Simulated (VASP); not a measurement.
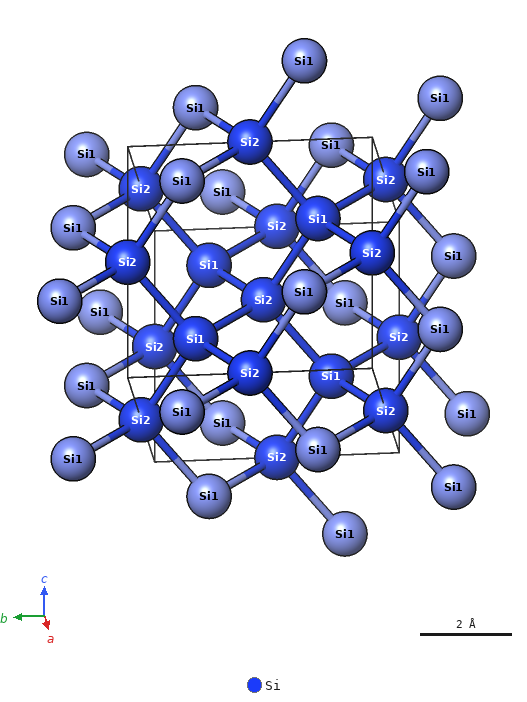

Figure 1. The starting structure (ball-and-stick view of the cell 4 times as large as that of the calculation, set on its symmetry axes, seen at an oblique angle; neighbours outside the cell are drawn fainter; atoms are numbered from 1 in the order of the input). An atom can appear more than once, as a periodic image.

## Geometry relaxation, with input and output: Si

System: Si (Fd-3m, 2 atoms in the cell).
Method: Kohn-Sham DFT of a periodic cell, PBE, VASP PAW PBE potentials, recommended, no spin polarisation (VASP 6.6.1).

The structure derives from an entry of the Crystallography Open Database.

**INCAR**
```
SYSTEM = Si
ALGO = Normal ; EDIFF = 0.05
EDIFFG = -0.002 ; ENCUT = 520
GGA = PE ; IBRION = 2
ISIF = 3 ; ISMEAR = 0
LASPH = .TRUE. ; LCHARG = .FALSE.
LREAL = .FALSE. ; LWAVE = .FALSE.
NELM = 60 ; NSW = 80
PREC = Accurate ; SIGMA = 0.02
```

**KPOINTS**
```
k-points
0
G
  10 10 10
  0 0 0
```

**POSCAR**
```
Si                                      
1.0
    0.0000000000      2.7341911214      2.7341911214
    2.7341911214     -0.0000000000      2.7341911214
    2.7341911214      2.7341911214      0.0000000000
  Si            
     2
Direct
     0.7500000000000000    0.7500000000000000    0.7500000000000000
     0.5000000000000000    0.5000000000000000    0.5000000000000000
```

Hardware: 1 thread of AMD EPYC (Zen 3), 1656 GiB of memory available, shared host.

Run as:
```bash
cat potpaw_PBE.64/Si/POTCAR > POTCAR
mpirun -np 1 vasp_std > vasp.out
```

**OSZICAR**
```
N       E                     dE             d eps       ncg     rms          rms(c)
DAV:   1     0.104114698483E+02    0.10411E+02   -0.33906E+03   752   0.803E+02
DAV:   2    -0.107570990333E+02   -0.21169E+02   -0.20689E+02  1232   0.862E+01
DAV:   3    -0.110163967440E+02   -0.25930E+00   -0.25930E+00   952   0.127E+01
DAV:   4    -0.110175229562E+02   -0.11262E-02   -0.11262E-02  1232   0.946E-01
DAV:   5    -0.110175240518E+02   -0.10957E-05   -0.10957E-05   992   0.234E-02    0.475E+00
DAV:   6    -0.109015230975E+02    0.11600E+00   -0.75798E-02   912   0.144E+00    0.290E+00
DAV:   7    -0.108478798792E+02    0.53643E-01   -0.14547E-01   944   0.213E+00    0.174E-01
DAV:   8    -0.108489791480E+02   -0.10993E-02   -0.38085E-03   840   0.467E-01
   1 F= -.10848979E+02 E0= -.10848979E+02  d E =-.108490E+02
       N       E                     dE             d eps       ncg     rms          rms(c)
DAV:   1    -0.108491782609E+02   -0.12984E-02   -0.24418E-04   984   0.113E-01    0.591E-02
DAV:   2    -0.108491909379E+02   -0.12677E-04   -0.50934E-06   408   0.193E-02
   2 F= -.10849191E+02 E0= -.10849191E+02  d E =-.211790E-03
```

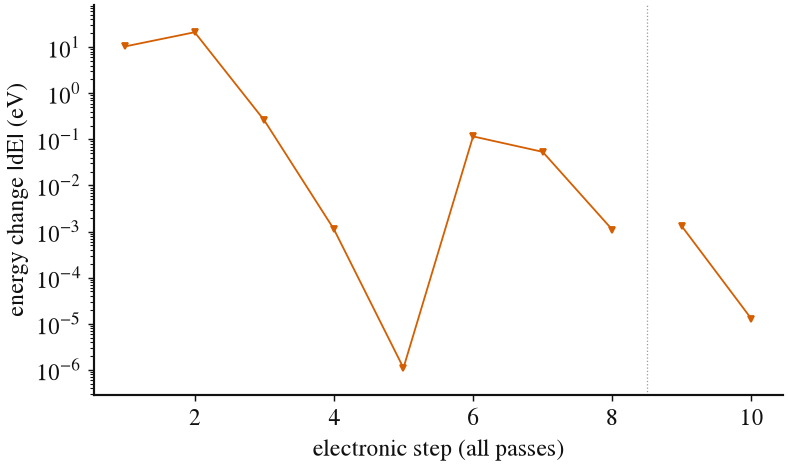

Figure 2. Convergence of the self-consistent field: energy change |dE| against the electronic step. Each stretch between dotted lines is the SCF of one geometry step of a relaxation. The 2 ionic steps take 2 to 8 electronic steps each. The density is held fixed in the first few steps, and dE rises again when its update begins.

**Parts of OUTCAR**
```
SYSTEM = Si
   EDIFF = 0.05
   EDIFFG = -0.002
   ENCUT = 520
   GGA = PE
   IBRION = 2
   ISIF = 3
   ISMEAR = 0
   LASPH = .TRUE.
   LREAL = .FALSE.
   NELM = 60
   NSW = 80
   PREC = Accurate

 ion  position               nearest neighbor table
   1  0.750  0.750  0.750-   2 2.37   2 2.37   2 2.37   2 2.37
   2  0.500  0.500  0.500-   1 2.37   1 2.37   1 2.37   1 2.37

  LATTYP: Found a face centered cubic cell.
 ALAT       =     5.4683822428

  Lattice vectors:

 A1 = (   0.0000000000,   2.7341911214,   2.7341911214)
 A2 = (   2.7341911214,   0.0000000000,   2.7341911214)
 A3 = (   2.7341911214,   2.7341911214,   0.0000000000)

Analysis of symmetry for initial positions (statically):
=====================================================================
 Subroutine PRICEL returns:
 Original cell was already a primitive cell.

 Routine SETGRP: Setting up the symmetry group for a
 face centered cubic supercell.

 Subroutine GETGRP returns: Found 48 space group operations
 (whereof 24 operations were pure point group operations)
 out of a pool of 48 trial point group operations.

The static configuration has the point symmetry T_d .
 The point group associated with its full space group is O_h .

Analysis of symmetry for dynamics (positions and initial velocities):
=====================================================================
 Subroutine PRICEL returns:
 Original cell was already a primitive cell.

 Routine SETGRP: Setting up the symmetry group for a
 face centered cubic supercell.

 Subroutine GETGRP returns: Found 48 space group operations
 (whereof 24 operations were pure point group operations)
 out of a pool of 48 trial point group operations.

The dynamic configuration has the point symmetry T_d .
 The point group associated with its full space group is O_h .

 Subroutine INISYM returns: Found 48 space group operations
 (whereof 24 operations are pure point group operations),
 and found     1 'primitive' translations

----------------------------------------------------------------------------------------

                                     Primitive cell

  volume of cell :      40.8805

  direct lattice vectors                    reciprocal lattice vectors
     0.000000000  2.734191121  2.734191121    -0.182869440  0.182869440  0.182869440
     2.734191121  0.000000000  2.734191121     0.182869440 -0.182869440  0.182869440
     2.734191121  2.734191121  0.000000000     0.182869440  0.182869440 -0.182869440

  length of vectors
     3.866730166  3.866730166  3.866730166     0.316739162  0.316739162  0.316739162

  position of ions in fractional coordinates (direct lattice)
     0.750000000  0.750000000  0.750000000
     0.500000000  0.500000000  0.500000000

  ion indices of the primitive-cell ions
   primitive index   ion index
                 1           1
                 2           2

----------------------------------------------------------------------------------------

 KPOINTS: k-points

Automatic generation of k-mesh.
 Grid dimensions read from file:
 generate k-points for:   10   10   10

 Generating k-lattice:

  Cartesian coordinates                     Fractional coordinates (reciprocal lattice)
    -0.018286944  0.018286944  0.018286944     0.100000000  0.000000000  0.000000000
     0.018286944 -0.018286944  0.018286944     0.000000000  0.100000000  0.000000000
     0.018286944  0.018286944 -0.018286944     0.000000000  0.000000000  0.100000000

  Length of vectors
     0.031673916  0.031673916  0.031673916

  Shift w.r.t. Gamma in fractional coordinates (k-lattice)
     0.000000000  0.000000000  0.000000000

 Subroutine IBZKPT returns following result:
 ===========================================

 Found     47 irreducible k-points:

 Following reciprocal coordinates:
            Coordinates               Weight
  0.000000  0.000000  0.000000      1.000000
  0.100000  0.000000  0.000000      8.000000
  0.200000  0.000000  0.000000      8.000000
  0.300000  0.000000  0.000000      8.000000
  0.400000  0.000000  0.000000      8.000000
  0.500000  0.000000  0.000000      4.000000
  0.100000  0.100000  0.000000      6.000000
  0.200000  0.100000  0.000000     24.000000
  0.300000  0.100000  0.000000     24.000000
  0.400000  0.100000  0.000000     24.000000
  0.500000  0.100000  0.000000     24.000000
 -0.400000  0.100000  0.000000     24.000000
 -0.300000  0.100000  0.000000     24.000000
 -0.200000  0.100000  0.000000     24.000000
 -0.100000  0.100000  0.000000     12.000000
  0.200000  0.200000  0.000000      6.000000
  0.300000  0.200000  0.000000     24.000000
  0.400000  0.200000  0.000000     24.000000
  0.500000  0.200000  0.000000     24.000000
 -0.400000  0.200000  0.000000     24.000000
 -0.300000  0.200000  0.000000     24.000000
 -0.200000  0.200000  0.000000     12.000000
  0.300000  0.300000  0.000000      6.000000
  0.400000  0.300000  0.000000     24.000000
 [... further k-points ...]
   k-points           NKPTS =     47   k-points in BZ     NKDIM =     47   number of bands    NBANDS=      8
   number of dos      NEDOS =    301   number of ions     NIONS =      2
   total plane-waves  NPLWV =  27000
   dimension x,y,z NGX =    30 NGY =   30 NGZ =   30
   dimension x,y,z NGXF=    60 NGYF=   60 NGZF=   60
   ions per type =               2
   NGX,Y,Z   is equivalent  to a cutoff of  12.90, 12.90, 12.90 a.u.
   NGXF,Y,Z  is equivalent  to a cutoff of  25.80, 25.80, 25.80 a.u.
 SYSTEM =  Si
   PREC   = accura    normal or accurate (medium, high low for compatibility)
   ISTART =      0    job   : 0-new  1-cont  2-samecut
   ICHARG =      2    charge: 1-file 2-atom 10-const
   ISPIN  =      1    spin polarized calculation?
   LNONCOLLINEAR =      F non collinear calculations
   LSORBIT =      F    spin-orbit coupling
   LASPH  =      T    aspherical Exc in radial PAW
   ENCUT  =  520.0 eV  38.22 Ry    6.18 a.u.   7.19  7.19  7.19*2*pi/ulx,y,z
   NELM   =     60;   NELMIN=  2; NELMDL= -5     # of ELM steps
   EDIFF  = 0.5E-01   stopping-criterion for ELM
   LREAL  =      F    real-space projection
   EDIFFG = -.2E-02   stopping-criterion for IOM
   NSW    =     80    number of steps for IOM
   IBRION =      2    ionic relax: 0-MD 1-quasi-New 2-CG
   NFREE  =      1    steps in history (QN), initial steepest desc. (CG)
   ISIF   =      3    stress and relaxation
   ISYM   =      2    0-nonsym 1-usesym 2-fastsym
   POTIM  = 0.5000    time-step for ionic-motion
   TEBEG  =    0.0;   TEEND  =   0.0 temperature during run
   PSTRESS=    0.0 pullay stress
   NELECT =       8.0000    total number of electrons
   NUPDOWN=      -1.0000    fix difference up-down
   EMIN   =  10.00;   EMAX   =-10.00  energy-range for DOS
   EFERMI =   0.00;   METHOD = LEGACY
   ISMEAR =     0;   SIGMA  =   0.02  broadening in eV -4-tet -1-fermi 0-gaus
   EFERMI_NEDOS =   21; number of points for ismear=-14 and -15
   IALGO  =     38    algorithm
   IMIX   =      4    mixing-type and parameters
     AMIX     =   0.40;   BMIX     =  1.00
     AMIX_MAG =   1.60;   BMIX_MAG =  1.00
  volume/ion in A,a.u.               =      20.44       137.94
  Fermi-wavevector in a.u.,A,eV,Ry     =   0.950457  1.796104 12.291083  0.903369
  Thomas-Fermi vector in A             =   2.078836
   LORBIT       =      0    0 simple, 1 ext, 2 COOP (PROOUT), +10 PAW based schemes
   GGA     = PE    functional components
   LHFCALC =     F    Hartree Fock is set to
   AEXX    =    0.0000 exact exchange contribution
   IVDW    =     0    specifies the selected vdW correction
   LEPSILON=     F    determine dielectric tensor
   LRPA    =     F    only Hartree local field effects (RPA)
 conjugate gradient relaxation of ions
 non-spin polarized calculation
 Gauss-broadening in eV      SIGMA  =   0.02
  energy-cutoff  :      520.00
  volume of cell :       40.88
 maximum number of plane-waves:      1114
 NGX is ok and might be reduce to    30
   NGX = 15   NGY = 15   NGZ = 15

--------------------------------------- Ionic step        1  -------------------------------------------

 number of electron       8.0000001 magnetization

 Free energy of the ion-electron system (eV)
  ---------------------------------------------------
  ext. energy  EPLUGINS =         0.00000000
  ---------------------------------------------------
  free energy    TOTEN  =       -10.84897915 eV

  energy without entropy =      -10.84897915  energy(sigma->0) =      -10.84897915

------------------------ aborting loop because EDIFF is reached ----------------------------------------

  FORCE on cell =-STRESS in cart. coord.  units (eV):
  Direction    XX          YY          ZZ          XY          YZ          ZX
  --------------------------------------------------------------------------------------
  -------------------------------------------------------------------------------------
  Total        0.0054679      0.0054679      0.0054679      0.0000000     -0.0000000     -0.0000000
  in kB        0.2142975      0.2142975      0.2142975      0.0000000     -0.0000000     -0.0000000
  external PRESSURE =       0.2142975 kB  Pullay stress =       0.0000000 kB

 VOLUME and BASIS-vectors are now :
 -----------------------------------------------------------------------------
  energy-cutoff  :      520.00
  volume of cell :       40.88
      direct lattice vectors                 reciprocal lattice vectors
     0.000000000  2.734191121  2.734191121    -0.182869440  0.182869440  0.182869440
     2.734191121  0.000000000  2.734191121     0.182869440 -0.182869440  0.182869440
     2.734191121  2.734191121  0.000000000     0.182869440  0.182869440 -0.182869440

 POSITION                                       TOTAL-FORCE (eV/Angst)
 -----------------------------------------------------------------------------------
      4.10129      4.10129      4.10129        -0.000000     -0.000000     -0.000000
      2.73419      2.73419      2.73419         0.000000      0.000000      0.000000
 -----------------------------------------------------------------------------------
    total drift:                                0.000000     -0.000000     -0.000000

  FREE ENERGIE OF THE ION-ELECTRON SYSTEM (eV)
  ---------------------------------------------------
  free  energy   TOTEN  =       -10.8489791480 eV

  energy  without entropy=      -10.8489791480  energy(sigma->0) =      -10.84897915

--------------------------------------- Ionic step        2  -------------------------------------------

 number of electron       8.0000001 magnetization

 Free energy of the ion-electron system (eV)
  ---------------------------------------------------
  ext. energy  EPLUGINS =         0.00000000
  ---------------------------------------------------
  free energy    TOTEN  =       -10.84919094 eV

  energy without entropy =      -10.84919094  energy(sigma->0) =      -10.84919094

 E-fermi :   5.7130     XC(G=0):  -9.3287     alpha+bet :-11.7293

 val. band max:        5.6127887437   @ k =   0.0000   0.0000   0.0000
 cond. band min:       6.2301434180   @ k =   0.4000   0.4000   0.0000
 fundamental gap:      0.6173546744
 Fermi energy:         5.7129920184

 k-point     1 :       0.0000    0.0000    0.0000
  band No.  band energies     occupation
      1      -6.2004      2.00000
      2       5.6128      2.00000
      3       5.6128      2.00000
      4       5.6128      2.00000
      5       8.1705      0.00000
      6       8.1705      0.00000
      7       8.1705      0.00000
      8       8.7438      0.00000

 k-point     2 :       0.1000    0.0000    0.0000
  band No.  band energies     occupation
      1      -6.0719      2.00000
      2       4.4709      2.00000
      3       5.4191      2.00000
      4       5.4191      2.00000
      5       8.1353      0.00000
      6       8.4561      0.00000
      7       8.4561      0.00000
      8       9.7145      0.00000

 k-point     3 :       0.2000    0.0000    0.0000
  band No.  band energies     occupation
      1      -5.6925      2.00000
      2       2.6312      2.00000
      3       5.0455      2.00000
      4       5.0455      2.00000
      5       7.7644      0.00000
      6       8.9579      0.00000
      7       8.9579      0.00000
      8      11.4888      0.00000

 k-point     4 :       0.3000    0.0000    0.0000
  band No.  band energies     occupation
      1      -5.0892      2.00000
      2       0.8735      2.00000
      3       4.7156      2.00000
      4       4.7156      2.00000
      5       7.4005      0.00000
      6       9.1385      0.00000
      7       9.1385      0.00000
      8      13.1103      0.00000

 k-point     5 :       0.4000    0.0000    0.0000
  band No.  band energies     occupation
      1      -4.3596      2.00000
      2      -0.5745      2.00000
      3       4.5057      2.00000
      4       4.5057      2.00000
      5       7.1605      0.00000
      6       9.0342      0.00000
      7       9.0342      0.00000
      8      13.4142      0.00000

 [... the levels of 18 k-points are left out ...]

 k-point    24 :       0.4000    0.3000    0.0000
  band No.  band energies     occupation
      1      -4.0781      2.00000
      2       0.2205      2.00000
      3       2.8202      2.00000
      4       3.2299      2.00000
      5       6.6893      0.00000
      6       7.8780      0.00000
      7      12.4671      0.00000
      8      12.6082      0.00000

 [... further k-points ...]

------------------------ aborting loop because EDIFF is reached ----------------------------------------

  FORCE on cell =-STRESS in cart. coord.  units (eV):
  Direction    XX          YY          ZZ          XY          YZ          ZX
  --------------------------------------------------------------------------------------
  -------------------------------------------------------------------------------------
  Total       -0.0007954     -0.0007954     -0.0007954      0.0000000      0.0000000      0.0000000
  in kB       -0.0311588     -0.0311588     -0.0311588      0.0000000      0.0000000      0.0000000
  external PRESSURE =      -0.0311588 kB  Pullay stress =       0.0000000 kB

 VOLUME and BASIS-vectors are now :
 -----------------------------------------------------------------------------
  energy-cutoff  :      520.00
  volume of cell :       40.90
      direct lattice vectors                 reciprocal lattice vectors
     0.000000000  2.734551744  2.734551744    -0.182845324  0.182845324  0.182845324
     2.734551744  0.000000000  2.734551744     0.182845324 -0.182845324  0.182845324
     2.734551744  2.734551744  0.000000000     0.182845324  0.182845324 -0.182845324

 POSITION                                       TOTAL-FORCE (eV/Angst)
 -----------------------------------------------------------------------------------
      4.10183      4.10183      4.10183         0.000000      0.000000      0.000000
      2.73455      2.73455      2.73455        -0.000000     -0.000000     -0.000000
 -----------------------------------------------------------------------------------
    total drift:                                0.000000     -0.000000     -0.000000

  FREE ENERGIE OF THE ION-ELECTRON SYSTEM (eV)
  ---------------------------------------------------
  free  energy   TOTEN  =       -10.8491909379 eV

  energy  without entropy=      -10.8491909379  energy(sigma->0) =      -10.84919094

 reached required accuracy - stopping structural energy minimisation
```

**CONTCAR**
```
Si
   1.00000000000000
     0.0000000000000000    2.7345517442183964    2.7345517442183964
     2.7345517442183964    0.0000000000000000    2.7345517442183964
     2.7345517442183964    2.7345517442183964    0.0000000000000000
  Si
     2
Direct
     0.7500000000000000    0.7500000000000000    0.7500000000000000
     0.5000000000000000    0.5000000000000000    0.5000000000000000

  0.00000000E+00  0.00000000E+00  0.00000000E+00
  0.00000000E+00  0.00000000E+00  0.00000000E+00
```

**Trajectory as extended XYZ (Å, eV, eV/Å), 2 frames, from step=0 to step=1**
```
2
Lattice="0.0000 2.7342 2.7342 2.7342 0.0000 2.7342 2.7342 2.7342 0.0000" Properties=species:S:1:pos:R:3:forces:R:3 step=0 energy=-10.84898
Si    4.1013    4.1013    4.1013    0.0000   0.0000   0.0000
Si    2.7342    2.7342    2.7342    0.0000   0.0000   0.0000
2
Lattice="0.0000 2.7346 2.7346 2.7346 0.0000 2.7346 2.7346 2.7346 0.0000" Properties=species:S:1:pos:R:3:forces:R:3 step=1 energy=-10.84919
Si    4.1018    4.1018    4.1018    0.0000   0.0000   0.0000
Si    2.7346    2.7346    2.7346    0.0000   0.0000   0.0000
```

**Key numbers**

```csv
quantity,value
outcome,converged
space group (tolerance 0.01 Å),Fd-3m (227)
electrons treated,8
free energy,−10.8492 eV
gap on the k-point mesh,0.62 eV
pressure,0.00 GPa
final volume,40.90 Å³
largest force (length of the vector) at the end,under 0.001 eV/Å
final cell,"a = 3.867 Å, b = 3.867 Å, c = 3.867 Å, α = 60.00°, β = 60.00°, γ = 60.00°"
wall time,14 s
peak memory,0.13 GiB
```
